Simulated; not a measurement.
# PH3+ (doublet): inputs that go wrong at scale of all distances = 1.000

3 inputs are run for PH3+ (doublet) as typed; the log has to tell whether the result can be used and what must change.

Computed with an electronic-structure code, Gaussian basis. Level: the settings change from run to run.

22 further runs of the same task are left out: 1 for a known fault of the program, 15 that didn't finish, 6 set aside as unsound or not needed.

## Step 1: The system

The geometry derives from a PBE0/def2-TZVP stationary point (not a proven minimum). All distances are scaled together.

4 atoms, charge 1, spin multiplicity 2.

Atoms are counted from 1 here; the program's logs count them from 0.

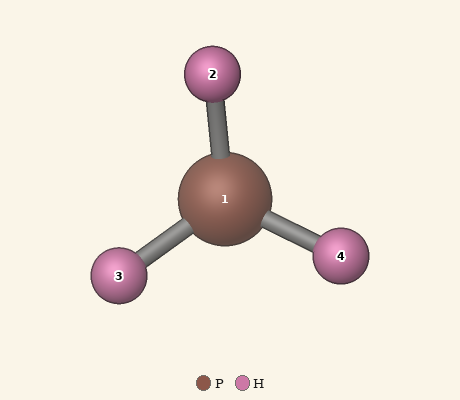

The geometry (phosphorus brown, hydrogen pink); atoms are numbered from 1 in the order of the file.

## Step 2: Try 1

in.yaml

```yaml
crystal:
  periodic: [false, false, false]
  atoms:
    - {symbol: P, position_ang: [0.000079, -0.000045, -0.032941]}
    - {symbol: H, position_ang: [1.354052, 0.014506, 0.340675]}
    - {symbol: H, position_ang: [-0.690409, 1.166785, 0.334178]}
    - {symbol: H, position_ang: [-0.666085, -1.179917, 0.337423]}
basis:
  gaussian: {orbitals: 6-31G}
total_charge: 1
magnetization: {spin_polarized: false, initial_magnetization: 1}
correlation: {active_space: {window: {electrons: 4, orbitals: 3}}}
```

Run with:

```
dft run in.yaml --threads 1 --pin off --events-out ev --progress --plain --max-ram 2393MiB
```

Standard output:

```text
Functional definition: HF
  name "HF"
  cite "Fock, Z. Phys. 61, 126 (1930) doi:10.1007/BF01340294"
  parent pbe
  exchange = exact_x
  correlation = 0
236 factors; integrals over basis functions are off by at most 2.3e-4 eV
mean field evaluation 1: about -9308.1827 eV, gradient 7.8e0 eV
mean field evaluation 2: about -9308.1839 eV, gradient 7.8e0 eV
mean field evaluation 4: about -9308.4733 eV, gradient 2.5e-1 eV
mean field evaluation 8: about -9308.4737 eV, gradient 2.1e-6 eV
mean field -9308.47369781 eV, -342.0800988845 hartree, gradient 2.9e-6 eV, S^2 0.750000; 0 other end points of the search recorded, 0 dependent functions left out
reference -9308.47369781 eV, -342.0800988845 hartree; 9, 8 occupied and 10, 11 virtual orbitals, 236 factors
Error: 4 electrons in 3 orbitals form no window around the highest filled level of the reference
```

It took 0.09 s on 1 thread of Arm Neoverse V1, shared host.

What is wrong: The run stopped with an error. The active window can't be built from these electrons and orbitals. To mend it, choose counts that fit the spin, the electrons and the basis.

## Step 3: Try 2

in.yaml

```yaml
crystal:
  periodic: [false, false, false]
  atoms:
    - {symbol: P, position_ang: [0.000079, -0.000045, -0.032941]}
    - {symbol: H, position_ang: [1.354052, 0.014506, 0.340675]}
    - {symbol: H, position_ang: [-0.690409, 1.166785, 0.334178]}
    - {symbol: H, position_ang: [-0.666085, -1.179917, 0.337423]}
basis:
  gaussian: {orbitals: 6-31G}
total_charge: 1
magnetization: {spin_polarized: false, initial_magnetization: 1}
correlation: {active_space: {window: {electrons: 3, orbitals: 2}}}
charge: 1
output: {forces: true}
```

Same command.

Standard output:

```text
Error: YAML parse error: error: line 13 column 1: unknown field `charge`, expected one of crystal, accuracy, basis, kpoints, hamiltonian, magnetization, projection, total_charge, correlation, batch, efield, external_charges, scf, relax, neb, saddle, md, ramp, phonons, dielectric, real_time, elastic, magnetic_configurations, gw, evaluate, workflow, output, checkpoint, execution
  --> <input>:13:1
   |
11 | magnetization: {spin_polarized: false, initial_magnetization: 1}
12 | correlation: {active_space: {window: {electrons: 3, orbitals: 2}}…
13 | charge: 1
   | ^ unknown field `charge`, expected one of crystal, accuracy, basis, kpoints, hamiltonian, magnetization, projection, total_charge, correlation, batch, efield, external_charges, scf, relax, neb, saddle, md, ramp, phonons, dielectric, real_time, elastic, magnetic_configurations, gw, evaluate, workflow, output, checkpoint, execution
14 | output: {forces: true}
   |
```

It took 0.03 s on 1 thread of Arm Neoverse V1, shared host.

What is wrong: The run was refused. The input holds a key that the program doesn't read here. To mend it, remove it or spell it as the reference does.

## Step 4: Try 3

in.yaml

```yaml
crystal:
  periodic: [false, false, false]
  atoms:
    - {symbol: P, position_ang: [0.000079, -0.000045, -0.032941]}
    - {symbol: H, position_ang: [1.354052, 0.014506, 0.340675]}
    - {symbol: H, position_ang: [-0.690409, 1.166785, 0.334178]}
    - {symbol: H, position_ang: [-0.666085, -1.179917, 0.337423]}
basis:
  gaussian: {orbitals: 6-31G}
total_charge: 1
magnetization: {spin_polarized: false, initial_magnetization: 1}
hamiltonian: {xc: r2scan}
correlation: {active_space: {window: {electrons: 3, orbitals: 3}}}
accuracy: high
```

The command is unchanged.

Standard output:

```text
Error: invalid value for `correlation.active_space`: it starts from restricted Hartree–Fock orbitals; set hamiltonian.xc: hf without magnetization.spin_polarized
```

Wall time 0.03 s (1 thread of Arm Neoverse V1, shared host).

What is wrong: The run was refused. An active space is asked on a functional's orbitals. Cure: start from Hartree-Fock.

## Step 5: How the runs ended

```
try              level                ended                                                               cause    time
  1  CASSCF(4,3)/6-31G  stopped by an error  the active window can't be built from these electrons and orbitals  0.09 s
  2  CASSCF(3,2)/6-31G              refused            the input holds a key that the program doesn't read here  0.03 s
  3  CASSCF(3,3)/6-31G              refused                 an active space is asked on a functional's orbitals  0.03 s
```

1 stopped by an error, 2 refused.
